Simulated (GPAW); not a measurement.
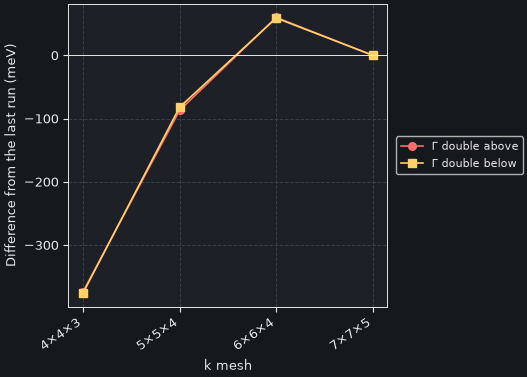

Levels of Cu₂Al₃, space group P-3m1 (No. 164), 5 atoms in the cell (a = 4.092 Å, c = 4.993 Å (hexagonal axes)), a metal, as the k mesh is raised at fixed smearing. Each is counted from the Fermi level of its run and named by k point, degeneracy (spin aside) and its side in the last run. Method: r2SCAN, GPAW PAW data sets (gpaw-data 1.2.1), no spin polarisation, no spin-orbit coupling, 600 eV cutoff, Fermi-Dirac smearing of 0.05 eV (GPAW 26.7.0).

> How do these levels converge with the mesh?

They move together: their mean lies up to 375 meV from that of the last run, and each level follows the mean within 3 meV. So it is mostly the Fermi level that moves: it is fixed by counting states on the mesh. The last step, from 6×6×4 to 7×7×5, still moves them by up to 60 meV.

| k mesh | Γ double above (eV) | Γ double below (eV) |
| --- | --- | --- |
| 4×4×3 | 0.992 | −0.638 |
| 5×5×4 | 1.279 | −0.344 |
| 6×6×4 | 1.426 | −0.203 |
| 7×7×5 | 1.366 | −0.262 |

The PAW data sets were made with another functional. The cell comes from a database of computed structures, and whether it is the stable form of this composition wasn't checked.

Cost: 4 timed runs behind this needed 55 s to 3 min of wall time each, on one thread of Arm Neoverse V1. The hosts were shared, so the times are rough.
